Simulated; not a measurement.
**Phonon calculation, with input and output: ZnS**

The run: phonon calculation of ZnS (4 atoms in the cell). Method and program: DFT, LDA, PAW with the program's default frozen-core files, scalar-relativistic; harmonic phonons by finite displacements, no spin polarisation.

The structure derives from an entry of the Crystallography Open Database. It belongs to a series of runs on one base structure; here: volume scaled by 0.980, PAW files. Figures and captions count atoms from 1; the log counts them from 0 in places.

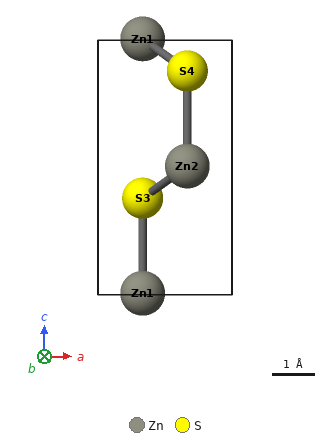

Figure 1. The structure (ball-and-stick view of the cell of the calculation, along the b axis; atoms are numbered from 1 in the order of the input). Near neighbours in the crystal (not all of them lie inside the picture): Zn has 4 S at 2.28 Å; S has 4 Zn at 2.28 Å.

## The input
```yaml
crystal:
  lattice:
    - [3.7131428721, 0.0, 0.0]
    - [-1.85657143605, 3.21567605512, 0.0]
    - [0.0, 0.0, 6.10176825486]
  atoms:
    - { symbol: Zn, position: [0.333333333333, 0.666666666667, 0.005671095158] }
    - { symbol: Zn, position: [0.666666666667, 0.333333333333, 0.505671095158] }
    - { symbol: S, position: [0.333333333333, 0.666666666667, 0.379328904842] }
    - { symbol: S, position: [0.666666666667, 0.333333333333, 0.879328904842] }
kpoints:
  mp_grid: { grid: [6, 6, 4] }
scf:
  occupations: { method: fixed }
hamiltonian:
  xc: lda
  pseudopotentials: { kind: paw }
phonons:
  supercell: [1, 1, 1]
```

Hardware: 1 thread of Intel Xeon (Sapphire Rapids), 16 GiB of memory available, shared host.

Run as:
```bash
dft run input.yaml --threads 1 --pin off --max-ram 3072MiB --backend cpu --events-out ev --progress --plain --runs-dir out
```

## Log
```
Engine: dft, x86_64-unknown-linux-gnu
Pseudopotentials: kind: paw
Pseudopotential: Zn, paw, valence charge 12, recommended cutoff 420 eV (normal), Zn.paw
Pseudopotential: S, paw, valence charge 6, recommended cutoff 420 eV (normal), S.paw
Functional definition: SPW92
  exchange = slater_x
  correlation = pw_c
Crystal: 4 atoms, lattice volume = 72.857 Å³
Basis set: ecut = 420 eV, 1401 PW (Γ)
Bands: 22, of which v1, the nominal top of the filled ones, is band 18 counted from 1 (17 counted from 0)
Symmetry: 12 space group operations
k-points: 21 of 144 (time reversal used)
Non-local potential: Zn, projectors of the file, l = 0: 2, l = 1: 2, l = 2: 3, l = 3: 1
Non-local potential: S, projectors of the file, l = 0: 2, l = 1: 2, l = 2: 2
PAW form: soft (Blöchl's): semilocal exchange-correlation on the pseudo side does not see the compensation charge
PAW frozen core: Zn, regenerated for the run's functional, and the local potential with it (the file was generated under x = pbe(κ = 0.804, μ = 0.2195149727645171), c = pbe(β = 0.06672455060314922))
PAW frozen core: S, regenerated for the run's functional, and the local potential with it (the file was generated under x = pbe(κ = 0.804, μ = 0.2195149727645171), c = pbe(β = 0.06672455060314922))
PAW one-centre angular grid: Zn, 590 points (default); XC on 64 Gauss nodes
PAW one-centre angular grid: S, 110 points (default); XC on 64 Gauss nodes
Initial density: superposition of atomic densities (neutral atoms: chi_scale 0, normalization atom), corrected by the library's trained network
Initial wavefunctions: pseudopotential atomic-orbital guess
Functional: x = slater, c = lda
SCF iter   1: F=—  HF=-8234.863415 eV  |F-HF|=—  |Δ(HF+E_count)|=         —  Δρ=6.99e-3  dr2=2.89e-2  ethr=1.77e-3  ⟨swp⟩=4.9  Hψ=2025  notcnv=0  defer=39
preconditioner: auto → Resta (q_TF=auto, 2.426 Å⁻¹)  ε∞=6.7  [insulator: Δε(μ)=2.227 eV  Ē_g=10.918 eV  n_scr=22 (ndim 8)  ℏωp=26.1 eV  f_vac=0.026  ε∞_Penn≈6.7]
SCF iter   2: F=—  HF=-8234.855937 eV  |F-HF|=—  |Δ(HF+E_count)|=   7.48e-3  Δρ=3.17e-3  dr2=7.83e-3  ethr=8.03e-5  ⟨swp⟩=3.0  Hψ=1008  notcnv=0  defer=40
SCF iter   3: F=—  HF=-8234.854352 eV  |F-HF|=—  |Δ(HF+E_count)|=   1.58e-3  Δρ=2.30e-3  dr2=1.90e-3  ethr=2.18e-5  ⟨swp⟩=2.0  Hψ=842  notcnv=0  defer=40
SCF iter   4: F=—  HF=-8234.853346 eV  |F-HF|=—  |Δ(HF+E_count)|=   1.01e-3  Δρ=4.23e-4  dr2=9.23e-5  ethr=5.28e-6  ⟨swp⟩=2.0  Hψ=842  notcnv=0  defer=40
SCF iter   5: F=—  HF=-8234.853344 eV  |F-HF|=—  |Δ(HF+E_count)|=   2.31e-6  Δρ=8.25e-5  dr2=7.95e-6  ethr=2.56e-7  ⟨swp⟩=2.2  Hψ=833  notcnv=0
SCF iter   6: F=—  HF=-8234.853343 eV  |F-HF|=—  |Δ(HF+E_count)|=   9.52e-7  Δρ=3.88e-5  dr2=9.26e-7  ethr=2.21e-8  ⟨swp⟩=2.1  Hψ=832  notcnv=0
SCF iter   7: F=—  HF=-8234.853345 eV  |F-HF|=—  |Δ(HF+E_count)|=   2.73e-6  Δρ=5.80e-6  dr2=3.14e-8  ethr=2.57e-9  ⟨swp⟩=3.0  Hψ=871  notcnv=0
SCF iter   8: F=—  HF=-8234.853345 eV  |F-HF|=—  |Δ(HF+E_count)|=   4.33e-9  Δρ=7.62e-7  dr2=6.73e-10  ethr=8.73e-11  ⟨swp⟩=2.4  Hψ=713  notcnv=0
SCF iter   9: F=-8234.853345 eV  HF=-8234.853345 eV  |F-HF|=7.28e-12  |Δ(HF+E_count)|=  1.09e-10  Δρ=1.60e-7  dr2=1.94e-11  ethr=1.00e-12  ⟨swp⟩=6.0  Hψ=2248  notcnv=0
SCF 1 converged in 9 iterations: F = -8234.853345 eV  dr2 = 1.94e-11
  greatest PAW one-centre occupation: 0.983 electrons in one spin orbital (limit 2), on the Zn atom at site 1 (counted from 0), in its partial waves of l = 2
Symmetry: 2 space group operations
k-points: 47 of 144 (time reversal used)
Initial density: handed on by an earlier stage of this run
Initial wavefunctions: those handed on with the density
iter 1 solved again at ethr=2.29e-8 eV; its pass at ethr=3.10e-3 eV (dr2=8.24e-6 eV) is discarded
SCF iter   1: F=—  HF=-8234.853323 eV  |F-HF|=—  |Δ(HF+E_count)|=         —  Δρ=1.20e-4  dr2=6.12e-6  ethr=2.29e-8  ⟨swp⟩=3.0  Hψ=5299  notcnv=0  defer=62
preconditioner: auto → Resta (q_TF=auto, 2.426 Å⁻¹)  ε∞=6.7  [insulator: Δε(μ)=2.283 eV  Ē_g=10.934 eV  n_scr=22 (ndim 8)  ℏωp=26.1 eV  f_vac=0.024  ε∞_Penn≈6.7]
SCF iter   2: F=—  HF=-8234.853322 eV  |F-HF|=—  |Δ(HF+E_count)|=   1.41e-6  Δρ=5.88e-5  dr2=1.45e-6  ethr=1.70e-8  ⟨swp⟩=2.0  Hψ=1781  notcnv=0  defer=44
SCF iter   3: F=—  HF=-8234.853321 eV  |F-HF|=—  |Δ(HF+E_count)|=   3.19e-7  Δρ=1.20e-5  dr2=1.40e-7  ethr=4.02e-9  ⟨swp⟩=2.0  Hψ=1779  notcnv=0  defer=3
SCF iter   4: F=—  HF=-8234.853321 eV  |F-HF|=—  |Δ(HF+E_count)|=   2.91e-8  Δρ=7.87e-6  dr2=5.69e-8  ethr=3.88e-10  ⟨swp⟩=2.0  Hψ=1786  notcnv=0  defer=3
SCF iter   5: F=—  HF=-8234.853321 eV  |F-HF|=—  |Δ(HF+E_count)|=   2.16e-8  Δρ=2.30e-6  dr2=9.68e-9  ethr=1.58e-10  ⟨swp⟩=2.0  Hψ=1634  notcnv=0  defer=3
SCF iter   6: F=—  HF=-8234.853321 eV  |F-HF|=—  |Δ(HF+E_count)|=   3.51e-9  Δρ=4.92e-7  dr2=4.64e-10  ethr=2.69e-11  ⟨swp⟩=2.9  Hψ=1859  notcnv=0  defer=3
SCF iter   7: F=—  HF=-8234.853321 eV  |F-HF|=—  |Δ(HF+E_count)|=  1.35e-10  Δρ=2.21e-7  dr2=2.66e-11  ethr=1.29e-12  ⟨swp⟩=2.0  Hψ=1751  notcnv=0  defer=3
SCF iter   8: F=—  HF=-8234.853321 eV  |F-HF|=—  |Δ(HF+E_count)|=  7.28e-12  Δρ=1.49e-7  dr2=9.75e-12  ethr=1.00e-12  ⟨swp⟩=5.4  Hψ=4742  notcnv=0
SCF iter   9: F=-8234.853321 eV  HF=-8234.853321 eV  |F-HF|=3.64e-12  |Δ(HF+E_count)|=  1.82e-12  Δρ=5.52e-8  dr2=1.49e-12  ethr=1.00e-12  ⟨swp⟩=5.0  Hψ=4465  notcnv=0
SCF 2 converged in 9 iterations: F = -8234.853321 eV  dr2 = 1.49e-12
  greatest PAW one-centre occupation: 0.983 electrons in one spin orbital (limit 2), on the Zn atom at site 0 (counted from 0), in its partial waves of l = 2
iter 1 solved again at ethr=2.76e-12 eV; its pass at ethr=3.10e-3 eV (dr2=9.93e-10 eV) is discarded
SCF iter   1: F=—  HF=-8234.853321 eV  |F-HF|=—  |Δ(HF+E_count)|=         —  Δρ=1.94e-6  dr2=8.85e-10  ethr=2.76e-12  ⟨swp⟩=3.4  Hψ=5478  notcnv=0  defer=60
preconditioner: auto → Resta (q_TF=auto, 2.426 Å⁻¹)  ε∞=6.7  [insulator: Δε(μ)=2.285 eV  Ē_g=10.934 eV  n_scr=22 (ndim 8)  ℏωp=26.1 eV  f_vac=0.024  ε∞_Penn≈6.7]
SCF iter   2: F=—  HF=-8234.853321 eV  |F-HF|=—  |Δ(HF+E_count)|=  1.78e-10  Δρ=7.94e-7  dr2=8.57e-11  ethr=2.46e-12  ⟨swp⟩=2.0  Hψ=1680  notcnv=0  defer=60
SCF iter   3: F=—  HF=-8234.853321 eV  |F-HF|=—  |Δ(HF+E_count)|=  3.09e-11  Δρ=4.97e-7  dr2=5.10e-11  ethr=1.00e-12  ⟨swp⟩=2.0  Hψ=1489  notcnv=0  defer=60
SCF iter   4: F=—  HF=-8234.853321 eV  |F-HF|=—  |Δ(HF+E_count)|=  3.64e-12  Δρ=1.91e-7  dr2=8.88e-12  ethr=1.00e-12  ⟨swp⟩=1.0  Hψ=1034  notcnv=0  defer=60
SCF iter   5: F=-8234.853321 eV  HF=-8234.853321 eV  |F-HF|=3.64e-12  |Δ(HF+E_count)|=  3.64e-12  Δρ=5.74e-8  dr2=1.08e-12  ethr=1.00e-12  ⟨swp⟩=5.0  Hψ=4507  notcnv=0
SCF 3 converged in 5 iterations: F = -8234.853321 eV  dr2 = 1.08e-12
iter 1 solved again at ethr=1.14e-8 eV; its pass at ethr=3.10e-3 eV (dr2=4.11e-6 eV) is discarded
SCF iter   1: F=—  HF=-8234.853317 eV  |F-HF|=—  |Δ(HF+E_count)|=         —  Δρ=1.06e-4  dr2=4.96e-6  ethr=1.14e-8  ⟨swp⟩=3.0  Hψ=5027  notcnv=0  defer=94
SCF iter   2: F=—  HF=-8234.853316 eV  |F-HF|=—  |Δ(HF+E_count)|=   8.90e-7  Δρ=5.79e-5  dr2=1.52e-6  ethr=1.14e-8  ⟨swp⟩=1.4  Hψ=1301  notcnv=0  defer=39
SCF iter   3: F=—  HF=-8234.853318 eV  |F-HF|=—  |Δ(HF+E_count)|=   1.60e-6  Δρ=2.73e-5  dr2=3.20e-7  ethr=4.22e-9  ⟨swp⟩=2.0  Hψ=1760  notcnv=0  defer=1
SCF iter   4: F=—  HF=-8234.853318 eV  |F-HF|=—  |Δ(HF+E_count)|=   2.02e-7  Δρ=4.69e-6  dr2=1.46e-8  ethr=8.89e-10  ⟨swp⟩=2.0  Hψ=1786  notcnv=0  defer=1
SCF iter   5: F=—  HF=-8234.853318 eV  |F-HF|=—  |Δ(HF+E_count)|=  3.09e-10  Δρ=1.34e-6  dr2=1.20e-9  ethr=4.06e-11  ⟨swp⟩=2.0  Hψ=1797  notcnv=0  defer=1
SCF iter   6: F=—  HF=-8234.853318 eV  |F-HF|=—  |Δ(HF+E_count)|=  1.67e-10  Δρ=3.52e-7  dr2=8.11e-11  ethr=3.33e-12  ⟨swp⟩=2.1  Hψ=1676  notcnv=0  defer=1
SCF iter   7: F=—  HF=-8234.853318 eV  |F-HF|=—  |Δ(HF+E_count)|=  7.28e-12  Δρ=1.35e-7  dr2=1.16e-11  ethr=1.00e-12  ⟨swp⟩=1.0  Hψ=1034  notcnv=0  defer=1
SCF iter   8: F=—  HF=-8234.853318 eV  |F-HF|=—  |Δ(HF+E_count)|=    0.00e0  Δρ=1.41e-7  dr2=8.07e-12  ethr=1.00e-12  ⟨swp⟩=5.1  Hψ=4539  notcnv=0
SCF iter   9: F=-8234.853318 eV  HF=-8234.853318 eV  |F-HF|=1.82e-12  |Δ(HF+E_count)|=  1.82e-12  Δρ=2.00e-8  dr2=3.27e-13  ethr=1.00e-12  ⟨swp⟩=5.0  Hψ=4501  notcnv=0
SCF 4 converged in 9 iterations: F = -8234.853318 eV  dr2 = 3.27e-13
iter 1 solved again at ethr=1.18e-12 eV; its pass at ethr=3.10e-3 eV (dr2=4.26e-10 eV) is discarded
SCF iter   1: F=—  HF=-8234.853318 eV  |F-HF|=—  |Δ(HF+E_count)|=         —  Δρ=1.04e-6  dr2=3.65e-10  ethr=1.18e-12  ⟨swp⟩=3.0  Hψ=5092  notcnv=0  defer=61
preconditioner: auto → Resta (q_TF=auto, 2.426 Å⁻¹)  ε∞=6.7  [insulator: Δε(μ)=2.284 eV  Ē_g=10.934 eV  n_scr=22 (ndim 8)  ℏωp=26.1 eV  f_vac=0.024  ε∞_Penn≈6.7]
SCF iter   2: F=—  HF=-8234.853318 eV  |F-HF|=—  |Δ(HF+E_count)|=  3.64e-11  Δρ=5.81e-7  dr2=1.22e-10  ethr=1.02e-12  ⟨swp⟩=1.9  Hψ=1579  notcnv=0  defer=61
SCF iter   3: F=—  HF=-8234.853318 eV  |F-HF|=—  |Δ(HF+E_count)|=  1.64e-11  Δρ=2.66e-7  dr2=3.08e-11  ethr=1.00e-12  ⟨swp⟩=2.6  Hψ=1737  notcnv=0  defer=61
SCF iter   4: F=-8234.853318 eV  HF=-8234.853318 eV  |F-HF|=3.64e-12  |Δ(HF+E_count)|=  1.64e-11  Δρ=5.85e-8  dr2=3.33e-12  ethr=1.00e-12  ⟨swp⟩=4.3  Hψ=5106  notcnv=0
SCF 5 converged in 4 iterations: F = -8234.853318 eV  dr2 = 3.33e-12
SCF converged after 9 iterations
Free energy (F): -8234.853345 eV
Harris-Foulkes:  -8234.853345 eV  (|F-HF|=7.28e-12)
Internal energy: -8234.853345 eV  (E = F + TS)
E sigma→0 (E₀):  -8234.853345 eV
Fermi energy:    6.618168 eV
--- Per-component energies (eV) ---
  E_band       = 24.873933
  E_kinetic    = 481.797991
  E_local      = -3992.723393  (includes V_loc(G=0)·N_el)
  E_nonlocal   = 1291.664337
  E_hartree    = 1667.309563
  E_xc         = -465.909723
  E_vxc        = -285.527704  (∫ρ·V_xc dr)
  E_paw        = -4649.034654  (= ΣΔE_a)
  E_vpaw       = -804.955520  (= ΣTr[D̂ρ^β])
  E_aug_tail   = -0.000747  (compensation charges beyond the density's cutoff)
  E_ewald      = -2571.377396
  E_core_change = 3.420678  (= ΣΔE_core)
  E_smearing   = -0.000000  (= −TS)
  E_closure    = 0.000000  (closes the sum)
  Σ components = -8234.853345   (vs F -8234.853345, Δ=0.00e0)
--- Forces (eV/Å), atoms counted from 1 ---
  atom   1  Zn     0.00000000    -0.00000000     0.00000481
  atom   2  Zn     0.00000000     0.00000000     0.00000481
  atom   3  S      0.00000000    -0.00000000    -0.00000507
  atom   4  S     -0.00000000     0.00000000    -0.00000507
  max |Σ_I F_I| component: 5.13e-7 eV/Å
--- Band table (eV; the first three rows and the last of 21) ---
  k-point 0: bands = ["-7.1330", "-6.0244", "-0.2361", "-0.2132", "-0.2132", "-0.1199", "-0.1199", "0.2935", "0.2935", "0.3880", "0.3880", "0.5054", "0.7013", "5.5956", "5.5956", "6.5097", "6.6182", "6.6182", "8.9030", "9.6451", "12.6878", "12.6878"]
  k-point 1: bands = ["-6.9957", "-6.2182", "-0.2504", "-0.2042", "-0.2042", "-0.1385", "-0.1385", "-0.0324", "0.3110", "0.3110", "0.3780", "0.3780", "1.8075", "5.3179", "5.7326", "5.7326", "6.4536", "6.4536", "9.8046", "9.8331", "12.6524", "12.7889"]
  k-point 2: bands = ["-6.6343", "-6.6343", "-0.2367", "-0.2367", "-0.1760", "-0.1760", "-0.1760", "-0.1760", "0.3483", "0.3483", "0.3483", "0.3483", "3.4729", "3.4729", "6.0796", "6.0796", "6.0796", "6.0796", "10.1689", "10.1689", "13.1730", "13.1730"]
  k-point 20: bands = ["-5.7243", "-5.7243", "-0.1028", "-0.1028", "-0.0463", "-0.0463", "0.2015", "0.2015", "0.2921", "0.2921", "0.7486", "0.7486", "1.3995", "1.3995", "3.1318", "3.1318", "5.0583", "5.0583", "10.9954", "10.9954", "12.6866", "12.6866"]
--- Phonons: 4 displaced members + reference (amplitude 0.0025 Å, Σ member SCF iterations 27) ---
  symmetry images taken by strict's conditions (phonons.symmetry_images: auto; settled by no image being taken that strict refuses); asymmetry of the core-correction force 3.9e-7 eV/Å at the most on a site, 1.3e-6 eV/Å summed over every site of the supercell
  ASR residual: 6.230e-4 → 0.000e0 eV/Å²; symmetrization residual: 3.576e-5 eV/Å²
  largest component of a force at the reference: 5.1e-6 eV/Å
  ASR residual per site (eV/Å²): 2.76e-4 2.76e-4 6.23e-4 6.23e-4
  Γ frequencies (cm⁻¹): 0.00 0.00 0.00 68.27 68.27 203.80 300.76 303.73 303.73 310.11 310.11 359.48
  density of states and harmonic sums: on the 19×19×10 q-mesh, interpolated from the force constants of a 1×1×1 supercell (no non-analytic term)
  largest difference from the sums on the solved wave vectors: F 3.83e-1 eV, S 6.41e-4 and C_V 2.58e-4 eV/K
  zero-point energy: 0.161163 eV/cell   skipped modes (ω ≤ 0): 3   left out of the sums: 6.93e-5 of the cell's modes: C_V's classical limit lies that fraction below 3 k_B per atom; for a crystal, a wire or a layer, F and S can be off by more, and a phonons.interpolated_qmesh denser along its periods is the remedy for the sampling
```

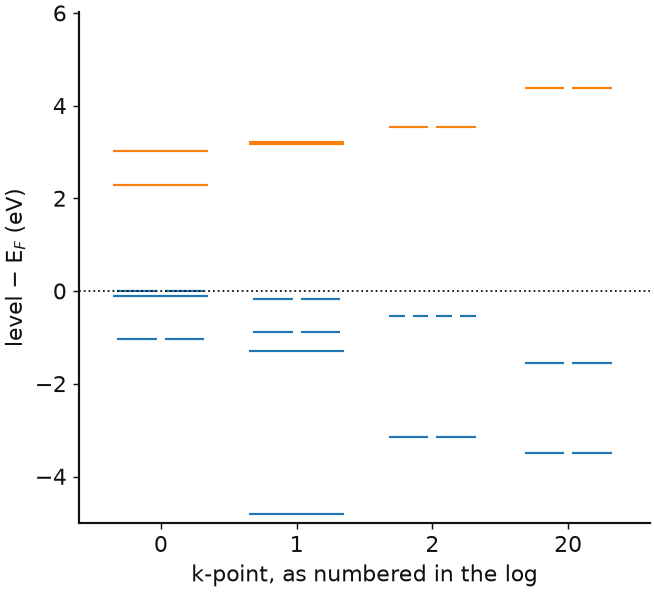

Figure 2. Kohn–Sham levels near the Fermi level (dotted) at the few k-points that the log prints; levels within 0.02 eV of each other stand side by side. Among these points the highest filled and lowest empty levels are 2.28 eV apart, which is the gap on the mesh.

## Summary

| quantity | value |
| --- | --- |
| outcome | converged |
| space group (tolerance 0.01 Å) | P6₃mc (186) |
| electrons treated | 36 |
| free energy | −8234.8533 eV |
| Fermi energy | 6.618 eV |
| gap on the k-point mesh | 2.28 eV |
| largest force (length of the vector) | under 0.001 eV/Å |
| wall time | 17 s |
| peak memory | 0.38 GiB |
